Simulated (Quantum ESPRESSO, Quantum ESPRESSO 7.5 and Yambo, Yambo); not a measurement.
## Quasiparticle gap of CsH (Fm-3m) in Yambo

How does a plane-wave GW calculation on CsH (Fm-3m) run from the first input to the gap?

Main program and level: Quantum ESPRESSO 7.5 and Yambo 5.3.0; PBEsol and many-body steps on it, plane waves.

The database entry behind the starting cell differs from later determinations by our own check (0.1 to 0.3 % short, probably kX units), so it need not match the best structure at ambient conditions.

### 1. The structure

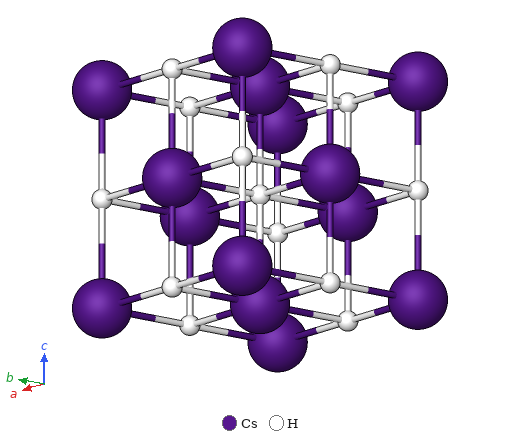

The starting structure, seen from a free direction (caesium purple, hydrogen white). This picture shows the conventional cell, with its axes. Some periodic images of atoms are drawn too.

The cell and positions come from the Crystallography Open Database and are kept as given unless a step says otherwise. Spin-orbit coupling is left out unless a step names it.

### 2. Ground state

This step: Quantum ESPRESSO 7.5; DFT, PBEsol, plane waves, norm-conserving pseudopotentials.

The ground-state density comes first.

Input file pw.in:

```
&control
  calculation = 'scf'
  prefix = 'x'
  outdir = 'o'
  pseudo_dir = 'pseudo'
/
&system
  ibrav = 0
  nat = 2
  ntyp = 2
  ecutwfc = 64.0
  nbnd = 10
  force_symmorphic = .true.
/
&electrons
  conv_thr = 1e-10
  electron_maxstep = 80
  mixing_beta = 0.5
/
ATOMIC_SPECIES
  Cs 132.91 Cs.upf
  H 1.008 H.upf
CELL_PARAMETERS angstrom
  -0.0000000000 3.1880000000 3.1880000000
  3.1880000000 -0.0000000000 3.1880000000
  3.1880000000 3.1880000000 -0.0000000000
ATOMIC_POSITIONS crystal
  Cs 0.0000000000 0.0000000000 0.0000000000
  H 0.5000000000 0.5000000000 0.5000000000
K_POINTS automatic
  6 6 6 0 0 0
```

The run is started by

```sh
OMP_NUM_THREADS=1 mpirun -n 4 pw.x -nk 4 -in pw.in > pw.out
```

Log:

```text
Program PWSCF v.7.5 starts

     This program is part of the open-source Quantum ESPRESSO suite
     for quantum simulation of materials; please cite
         "P. Giannozzi et al., J. Phys.:Condens. Matter 21 395502 (2009);
         "P. Giannozzi et al., J. Phys.:Condens. Matter 29 465901 (2017);
         "P. Giannozzi et al., J. Chem. Phys. 152 154105 (2020);
     in publications or presentations arising from this work. More details at
     Message from routine setup:
     using ibrav=0 with symmetry is DISCOURAGED, use correct ibrav instead

     G-vector sticks info

     bravais-lattice index     =            0
     lattice parameter (alat)  =       8.5199  a.u.
     unit-cell volume          =     437.3021 (a.u.)^3
     number of atoms/cell      =            2
     number of atomic types    =            2
     number of electrons       =        10.00
     number of Kohn-Sham states=           10
     kinetic-energy cutoff     =      64.0000  Ry
     charge density cutoff     =     256.0000  Ry
     scf convergence threshold =      1.0E-10
     mixing beta               =       0.5000
     number of iterations used =            8  plain     mixing
     Exchange-correlation= PBESOL
                           (   1   4  10   8   0   0   0)

     celldm(1)=   8.519854  celldm(2)=   0.000000  celldm(3)=   0.000000
     celldm(4)=   0.000000  celldm(5)=   0.000000  celldm(6)=   0.000000

     crystal axes: (cart. coord. in units of alat)
               a(1) = (  -0.000000   0.707107   0.707107 )
               a(2) = (   0.707107  -0.000000   0.707107 )
               a(3) = (   0.707107   0.707107  -0.000000 )

     reciprocal axes: (cart. coord. in units 2 pi/alat)
               b(1) = ( -0.707107  0.707107  0.707107 )
               b(2) = (  0.707107 -0.707107  0.707107 )
               b(3) = (  0.707107  0.707107 -0.707107 )
     Pseudo is Norm-conserving + core correction, Zval =  9.0
     Generated using ONCVPSP code by D. R. Hamann
     Using radial grid of 2384 points,  8 beta functions with:
     Pseudo is Norm-conserving, Zval =  1.0
     Generated using ONCVPSP code by D. R. Hamann
     Using radial grid of 1180 points,  3 beta functions with:
     Cs                9.00   132.91000     Cs( 1.00)
     H                 1.00     1.00800     H ( 1.00)

     48 Sym. Ops., with inversion, found

   Cartesian axes

     site n.     atom                  positions (alat units)
         1        Cs     tau(   1) = (   0.0000000   0.0000000   0.0000000  )
         2        H      tau(   2) = (   0.7071068   0.7071068   0.7071068  )

     number of k points=    16
                       cart. coord. in units 2pi/alat
        k(    1) = (   0.0000000   0.0000000   0.0000000), wk =   0.0092593
        k(    2) = (   0.1178511   0.1178511  -0.1178511), wk =   0.0740741
        k(    3) = (   0.2357023   0.2357023  -0.2357023), wk =   0.0740741
        k(    4) = (  -0.3535534  -0.3535534   0.3535534), wk =   0.0370370
        k(    5) = (   0.2357023   0.0000000  -0.0000000), wk =   0.0555556
        k(    6) = (   0.3535534   0.1178511  -0.1178511), wk =   0.2222222
        k(    7) = (  -0.2357023  -0.4714045   0.4714045), wk =   0.2222222
        k(    8) = (  -0.1178511  -0.3535534   0.3535534), wk =   0.2222222
        k(    9) = (   0.0000000  -0.2357023   0.2357023), wk =   0.1111111
        k(   10) = (   0.4714045   0.0000000  -0.0000000), wk =   0.0555556
     [... 4 further rows ...]
        k(   15) = (  -0.1178511  -0.3535534   0.5892557), wk =   0.2222222
        k(   16) = (  -0.7071068   0.2357023   0.0000000), wk =   0.1111111

     Dense  grid:    30395 G-vectors     FFT dimensions: (  45,  45,  45)

     Initial potential from superposition of free atoms

     starting charge       9.9634, renormalised to      10.0000
     Starting wfcs are    6 randomized atomic wfcs +    4 random wfcs

     per-process dynamical memory:    24.5 Mb

     Self-consistent Calculation

     iteration #  1     ecut=    64.00 Ry     beta= 0.50

     total energy              =     -47.89384331 Ry
     estimated scf accuracy    <       0.16192509 Ry

     iteration #  2     ecut=    64.00 Ry     beta= 0.50

     total energy              =     -47.91652288 Ry
     estimated scf accuracy    <       0.00388683 Ry

     iteration #  3     ecut=    64.00 Ry     beta= 0.50

     total energy              =     -47.91754376 Ry
     estimated scf accuracy    <       0.00059446 Ry

     iteration #  4     ecut=    64.00 Ry     beta= 0.50

     total energy              =     -47.91762376 Ry
     estimated scf accuracy    <       0.00003214 Ry

     iteration #  5     ecut=    64.00 Ry     beta= 0.50

     total energy              =     -47.91764166 Ry
     estimated scf accuracy    <       0.00000712 Ry

     iteration #  6     ecut=    64.00 Ry     beta= 0.50

     total energy              =     -47.91764382 Ry
     estimated scf accuracy    <       0.00000010 Ry

     iteration #  7     ecut=    64.00 Ry     beta= 0.50

     total energy              =     -47.91764417 Ry
     estimated scf accuracy    <          3.9E-09 Ry

     iteration #  8     ecut=    64.00 Ry     beta= 0.50

     total energy              =     -47.91764417 Ry
     estimated scf accuracy    <          5.8E-10 Ry

     iteration #  9     ecut=    64.00 Ry     beta= 0.50

     End of self-consistent calculation

          k = 0.0000 0.0000 0.0000 (  3767 PWs)   bands (ev):

   -18.1919  -4.6243  -4.6243  -4.6243   1.4858   8.4061   8.4061   8.4061
     9.0751  10.1795

          k = 0.1179 0.1179-0.1179 (  3768 PWs)   bands (ev):

   -18.1726  -4.8628  -4.6482  -4.6482   1.8989   7.5247   8.5433   8.5433
     8.8706   9.7342

          k = 0.2357 0.2357-0.2357 (  3783 PWs)   bands (ev):

   -18.1337  -5.2824  -4.6951  -4.6951   2.7481   6.1073   8.1890   8.1890
     9.4247  10.4534

          k =-0.3536-0.3536 0.3536 (  3798 PWs)   bands (ev):

     [... further k-points ...]

     highest occupied, lowest unoccupied level (ev):     3.2614    5.4106

!    total energy              =     -47.91764417 Ry
     estimated scf accuracy    <          4.4E-12 Ry

     The total energy is the sum of the following terms:
     one-electron contribution =      -7.14390235 Ry
     hartree contribution      =       6.40737714 Ry
     xc contribution           =     -14.35039694 Ry
     ewald contribution        =     -32.83072202 Ry

     convergence has been achieved in   9 iterations

     XML data file, charge density, pseudopotentials, collected wavefunctions

=------------------------------------------------------------------------------=
   JOB DONE.
=------------------------------------------------------------------------------=
```

Run time: 3.6 s. Hardware: 4 MPI ranks of Arm Neoverse V2, shared host; peak memory 0.25 GiB; 14 s of CPU time.

This step gave:

- total energy: -651.9528 eV
- gap: 2.149 eV
- k of the valence top: 0, 0, -0.5
- k of the conduction bottom: 0, 0, -0.5
- least direct gap: 2.149 eV

The gap is direct, at (0.000, 0.000, -0.500).

### 3. Bands along the symmetry lines

The cheap functional maps the bands first; the places of the edges decide which points the dearer methods must see.

Input file pw.in:

```
&control
  calculation = 'bands'
  prefix = 'x'
  outdir = 'o'
  pseudo_dir = 'pseudo'
/
&system
  ibrav = 0
  nat = 2
  ntyp = 2
  ecutwfc = 64.0
  nbnd = 11
  force_symmorphic = .true.
/
&electrons
  conv_thr = 1e-9
  electron_maxstep = 80
  diago_full_acc = .true.
  diago_thr_init = 5e-6
/
ATOMIC_SPECIES
  Cs 132.91 Cs.upf
  H 1.008 H.upf
CELL_PARAMETERS angstrom
  -0.0000000000 3.1880000000 3.1880000000
  3.1880000000 -0.0000000000 3.1880000000
  3.1880000000 3.1880000000 -0.0000000000
ATOMIC_POSITIONS crystal
  Cs 0.0000000000 0.0000000000 0.0000000000
  H 0.5000000000 0.5000000000 0.5000000000
K_POINTS crystal
  50
  0.00000000 0.00000000 0.00000000 1
  0.06250000 0.00000000 0.06250000 1
  0.12500000 0.00000000 0.12500000 1
  0.18750000 0.00000000 0.18750000 1
  0.25000000 0.00000000 0.25000000 1
  0.31250000 0.00000000 0.31250000 1
  0.37500000 0.00000000 0.37500000 1
  0.43750000 0.00000000 0.43750000 1
  0.50000000 0.00000000 0.50000000 1
  0.51562500 0.03125000 0.51562500 1
  0.53125000 0.06250000 0.53125000 1
  0.54687500 0.09375000 0.54687500 1
  0.56250000 0.12500000 0.56250000 1
  0.57812500 0.15625000 0.57812500 1
  0.59375000 0.18750000 0.59375000 1
  0.60937500 0.21875000 0.60937500 1
  0.62500000 0.25000000 0.62500000 1
  0.37500000 0.37500000 0.75000000 1
  0.32812500 0.32812500 0.65625000 1
  0.28125000 0.28125000 0.56250000 1
  0.23437500 0.23437500 0.46875000 1
  0.18750000 0.18750000 0.37500000 1
  0.14062500 0.14062500 0.28125000 1
  0.09375000 0.09375000 0.18750000 1
  0.04687500 0.04687500 0.09375000 1
  0.00000000 0.00000000 0.00000000 1
  0.06250000 0.06250000 0.06250000 1
  0.12500000 0.12500000 0.12500000 1
  0.18750000 0.18750000 0.18750000 1
  0.25000000 0.25000000 0.25000000 1
  0.31250000 0.31250000 0.31250000 1
  0.37500000 0.37500000 0.37500000 1
  0.43750000 0.43750000 0.43750000 1
  0.50000000 0.50000000 0.50000000 1
  0.50000000 0.46875000 0.53125000 1
  0.50000000 0.43750000 0.56250000 1
  0.50000000 0.40625000 0.59375000 1
  0.50000000 0.37500000 0.62500000 1
  0.50000000 0.34375000 0.65625000 1
  0.50000000 0.31250000 0.68750000 1
  0.50000000 0.28125000 0.71875000 1
  0.50000000 0.25000000 0.75000000 1
  0.50000000 0.21875000 0.71875000 1
  0.50000000 0.18750000 0.68750000 1
  0.50000000 0.15625000 0.65625000 1
  0.50000000 0.12500000 0.62500000 1
  0.50000000 0.09375000 0.59375000 1
  0.50000000 0.06250000 0.56250000 1
  0.50000000 0.03125000 0.53125000 1
  0.50000000 0.00000000 0.50000000 1
```

Log:

```text
[banner, memory and clock lines left out]
Program PWSCF v.7.5 starts

     Atomic positions and unit cell read from directory:
     o/x.save/

     Message from routine setup:
     using ibrav=0 with symmetry is DISCOURAGED, use correct ibrav instead

     G-vector sticks info

     bravais-lattice index     =            0
     lattice parameter (alat)  =       8.5199  a.u.
     unit-cell volume          =     437.3021 (a.u.)^3
     number of atoms/cell      =            2
     number of atomic types    =            2
     number of electrons       =        10.00
     number of Kohn-Sham states=           11
     kinetic-energy cutoff     =      64.0000  Ry
     charge density cutoff     =     256.0000  Ry
     Exchange-correlation= PBESOL
                           (   1   4  10   8   0   0   0)

     celldm(1)=   8.519854  celldm(2)=   0.000000  celldm(3)=   0.000000
     celldm(4)=   0.000000  celldm(5)=   0.000000  celldm(6)=   0.000000

     crystal axes: (cart. coord. in units of alat)
               a(1) = (  -0.000000   0.707107   0.707107 )
               a(2) = (   0.707107  -0.000000   0.707107 )
               a(3) = (   0.707107   0.707107  -0.000000 )

     reciprocal axes: (cart. coord. in units 2 pi/alat)
               b(1) = ( -0.707107  0.707107  0.707107 )
               b(2) = (  0.707107 -0.707107  0.707107 )
               b(3) = (  0.707107  0.707107 -0.707107 )
     Pseudo is Norm-conserving + core correction, Zval =  9.0
     Generated using ONCVPSP code by D. R. Hamann
     Using radial grid of 2384 points,  8 beta functions with:
     Pseudo is Norm-conserving, Zval =  1.0
     Generated using ONCVPSP code by D. R. Hamann
     Using radial grid of 1180 points,  3 beta functions with:
     Cs                9.00   132.91000     Cs( 1.00)
     H                 1.00     1.00800     H ( 1.00)

     48 Sym. Ops., with inversion, found

   Cartesian axes

     site n.     atom                  positions (alat units)
         1        Cs     tau(   1) = (   0.0000000   0.0000000   0.0000000  )
         2        H      tau(   2) = (   0.7071068   0.7071068   0.7071068  )

     number of k points=    50
                       cart. coord. in units 2pi/alat
        k(    1) = (   0.0000000   0.0000000   0.0000000), wk =   0.0400000
        k(    2) = (   0.0000000   0.0883883   0.0000000), wk =   0.0400000
        k(    3) = (   0.0000000   0.1767767   0.0000000), wk =   0.0400000
[...]
[... 38 further rows ...]
        k(   49) = (   0.0441942   0.7071068   0.0000000), wk =   0.0400000
        k(   50) = (   0.0000000   0.7071068   0.0000000), wk =   0.0400000

     Dense  grid:    30395 G-vectors     FFT dimensions: (  45,  45,  45)

     The potential is recalculated from file :
     o/x.save/charge-density

     Starting wfcs are    6 randomized atomic wfcs +    5 random wfcs

     Band Structure Calculation

     End of band structure calculation

          k = 0.0000 0.0000 0.0000 (  3767 PWs)   bands (ev):

   -18.1919  -4.6243  -4.6243  -4.6243   1.4858   8.4061   8.4061   8.4061
     9.0751  10.1796  10.1796

          k = 0.0000 0.0884 0.0000 (  3775 PWs)   bands (ev):

   -18.1880  -4.6625  -4.6351  -4.6351   1.5691   8.2457   8.4566   8.4566
     8.8856   9.9316  10.2180

          k = 0.0000 0.1768 0.0000 (  3775 PWs)   bands (ev):

   -18.1769  -4.7651  -4.6660  -4.6660   1.7873   7.8771   8.3055   8.6087
     8.6087   9.8403  10.3316

          k =-0.0000 0.2652 0.0000 (  3775 PWs)   bands (ev):

[...]
k = 0.0000 0.4419-0.0000 (  3787 PWs)   bands (ev):

[...]
k =-0.0000 0.5303 0.0000 (  3792 PWs)   bands (ev):

[...]
k = 0.0000 0.6187-0.0000 (  3796 PWs)   bands (ev):

[...]
k = 0.4640 0.4640-0.0000 (  3771 PWs)   bands (ev):

[...]
k = 0.3315 0.3315-0.0000 (  3777 PWs)   bands (ev):

[...]
k = 0.3094 0.7071-0.0000 (  3782 PWs)   bands (ev):

[...]
k = 0.2210 0.7071-0.0000 (  3786 PWs)   bands (ev):

[...]
k = 0.1768 0.7071-0.0000 (  3794 PWs)   bands (ev):

[...]
k = 0.0442 0.7071 0.0000 (  3802 PWs)   bands (ev):

   -18.0892  -5.3418  -4.9035  -4.9005   2.1030   6.3422   8.7118  10.7564
    11.2800  11.3805  11.9751

          k = 0.0000 0.7071 0.0000 (  3812 PWs)   bands (ev):

   -18.0892  -5.3457  -4.8988  -4.8988   2.0880   6.3242   8.7472  11.2285
    11.2663  11.2663  11.6338

     XML data file, pseudopotentials, collected wavefunctions
```

Elapsed: 5.6 s, on 4 MPI ranks; peak memory 0.22 GiB; 22 s of CPU time.

This step gave:

* gap: 2.149 eV
* k of the valence top: 0.5, 0.5, 0.5
* k of the conduction bottom: 0.5, 0.5, 0.5
* least direct gap: 2.149 eV

The gap is 2.149 eV, as in the run before at this level.

The electronic bands at the labelled points (eV, zero at the top of the highest filled band; v1 is the highest filled band, c1 the lowest empty one):

```tsv
point	v4	v3	v2	v1	c1	c2	c3	c4
Γ	-7.89	-7.89	-7.89	-1.78	5.14	5.14	5.14	5.81
X	-8.61	-8.16	-8.16	-1.17	3.06	5.49	7.97	8.00
U	-8.49	-8.37	-8.10	-0.78	3.35	4.73	6.16	6.60
jump to K	-8.49	-8.37	-8.10	-0.78	3.35	4.73	6.16	6.60
Γ	-7.89	-7.89	-7.89	-1.78	5.14	5.14	5.14	5.81
L	-8.73	-7.98	-7.98	0.00	2.15	4.68	4.68	7.06
W	-8.39	-8.39	-8.20	-0.74	4.08	4.08	5.08	8.31
X	-8.61	-8.16	-8.16	-1.17	3.06	5.49	7.97	8.00
```

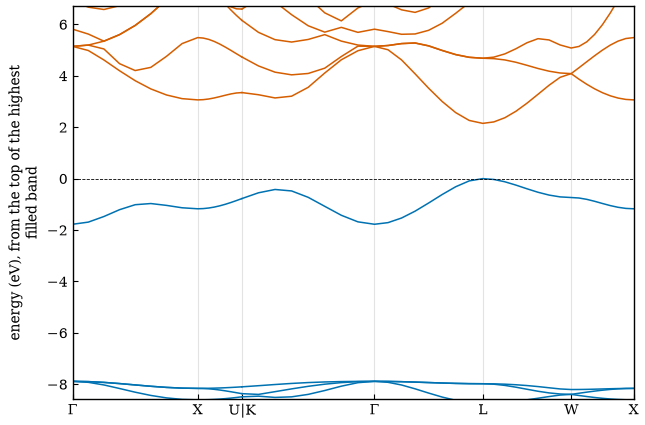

Electronic bands along the path; lines of filled and empty bands in two colours.

### 4. Empty states on the mesh, 4×4×4 mesh, 152 bands

The sums over transitions need many empty states on a uniform mesh; this step solves for them.

Input file pw.in:

```
&control
  calculation = 'nscf'
  prefix = 'x'
  outdir = 'o'
  pseudo_dir = 'pseudo'
/
&system
  ibrav = 0
  nat = 2
  ntyp = 2
  ecutwfc = 64.0
  nbnd = 152
  force_symmorphic = .true.
/
&electrons
  conv_thr = 1e-9
  electron_maxstep = 80
  diago_full_acc = .true.
  diago_thr_init = 5e-6
/
ATOMIC_SPECIES
  Cs 132.91 Cs.upf
  H 1.008 H.upf
CELL_PARAMETERS angstrom
  -0.0000000000 3.1880000000 3.1880000000
  3.1880000000 -0.0000000000 3.1880000000
  3.1880000000 3.1880000000 -0.0000000000
ATOMIC_POSITIONS crystal
  Cs 0.0000000000 0.0000000000 0.0000000000
  H 0.5000000000 0.5000000000 0.5000000000
K_POINTS automatic
  4 4 4 0 0 0
```

Log:

```text
[banner, memory and clock lines left out]
Program PWSCF v.7.5 starts

     Atomic positions and unit cell read from directory:
     o/x.save/

     Message from routine setup:
     using ibrav=0 with symmetry is DISCOURAGED, use correct ibrav instead

     G-vector sticks info

     bravais-lattice index     =            0
     lattice parameter (alat)  =       8.5199  a.u.
     unit-cell volume          =     437.3021 (a.u.)^3
     number of atoms/cell      =            2
     number of atomic types    =            2
     number of electrons       =        10.00
     number of Kohn-Sham states=          152
     kinetic-energy cutoff     =      64.0000  Ry
     charge density cutoff     =     256.0000  Ry
     Exchange-correlation= PBESOL
                           (   1   4  10   8   0   0   0)

     celldm(1)=   8.519854  celldm(2)=   0.000000  celldm(3)=   0.000000
     celldm(4)=   0.000000  celldm(5)=   0.000000  celldm(6)=   0.000000

     crystal axes: (cart. coord. in units of alat)
               a(1) = (  -0.000000   0.707107   0.707107 )
               a(2) = (   0.707107  -0.000000   0.707107 )
               a(3) = (   0.707107   0.707107  -0.000000 )

     reciprocal axes: (cart. coord. in units 2 pi/alat)
               b(1) = ( -0.707107  0.707107  0.707107 )
               b(2) = (  0.707107 -0.707107  0.707107 )
               b(3) = (  0.707107  0.707107 -0.707107 )
     Pseudo is Norm-conserving + core correction, Zval =  9.0
     Generated using ONCVPSP code by D. R. Hamann
     Using radial grid of 2384 points,  8 beta functions with:
     Pseudo is Norm-conserving, Zval =  1.0
     Generated using ONCVPSP code by D. R. Hamann
     Using radial grid of 1180 points,  3 beta functions with:
     Cs                9.00   132.91000     Cs( 1.00)
     H                 1.00     1.00800     H ( 1.00)

     48 Sym. Ops., with inversion, found

   Cartesian axes

     site n.     atom                  positions (alat units)
         1        Cs     tau(   1) = (   0.0000000   0.0000000   0.0000000  )
         2        H      tau(   2) = (   0.7071068   0.7071068   0.7071068  )

     number of k points=     8
                       cart. coord. in units 2pi/alat
        k(    1) = (   0.0000000   0.0000000   0.0000000), wk =   0.0312500
        k(    2) = (   0.1767767   0.1767767  -0.1767767), wk =   0.2500000
        k(    3) = (  -0.3535534  -0.3535534   0.3535534), wk =   0.1250000
[...]
k(    7) = (  -0.7071068   0.0000000   0.0000000), wk =   0.0937500
        k(    8) = (  -0.7071068   0.3535534   0.0000000), wk =   0.1875000

     Dense  grid:    30395 G-vectors     FFT dimensions: (  45,  45,  45)

     The potential is recalculated from file :
     o/x.save/charge-density

     Starting wfcs are    6 randomized atomic wfcs +  146 random wfcs

     Band Structure Calculation

     End of band structure calculation

          k = 0.0000 0.0000 0.0000 (  3767 PWs)   bands (ev):

   -18.1919  -4.6243  -4.6243  -4.6243   1.4858   8.4061   8.4061   8.4061
     9.0751  10.1795  10.1795  11.5075  12.4164  12.4164  12.4164  17.7957
    17.7957  17.7957  19.6365  19.6365  19.6365  20.3920  22.5956  22.5956
[...]
[... 7 further rows ...]
[...]
k = 0.1768 0.1768-0.1768 (  3762 PWs)   bands (ev):

[...]
[... 7 further rows ...]
[...]
k =-0.3536-0.3536 0.3536 (  3798 PWs)   bands (ev):

[...]
[... 7 further rows ...]
    88.0450  88.6874  89.8058  90.0384  90.0384  90.2229  90.4794  90.4794
    90.7419  92.4128  92.4128  93.8900  94.3084  94.3084  94.4142  94.4142

          k = 0.3536 0.0000 0.0000 (  3767 PWs)   bands (ev):

     [... further k-points ...]

     highest occupied, lowest unoccupied level (ev):     3.2614    5.4106

     XML data file, pseudopotentials, collected wavefunctions
```

Run time: 12 s. Hardware: 4 MPI ranks; peak memory 0.4 GiB; 46 s of CPU time.

This step gave:

```yaml
gap: 2.149 eV
k_of_the_valence_top: 0, 0, -0.5
k_of_the_conduction_bottom: 0, 0, -0.5
least_direct_gap: 2.149 eV
k_points_computed: 8
lowest_point_of_the_top_converged_band_above_the_valence_top: 90.4498 eV
```

On this mesh the gap is 2.149 eV.

(Part 1 of 2 ends here.)

[Paths, hosts, dates, memory and timing lines, banners, echoed tables and standing remarks are left out of the program output.]

[Logs are printed without paths, hosts, clocks, repeated set-up lines and the standing remarks that a program may print on its own settings, such as how far it seeks lower states.]

[Runs of the session that timed out or met a known fault of the program may be left out.]

[Hosts, paths, dates, database ids (printed as entryN), source tags and the programs' standing remarks are cut or masked in the printed files.]
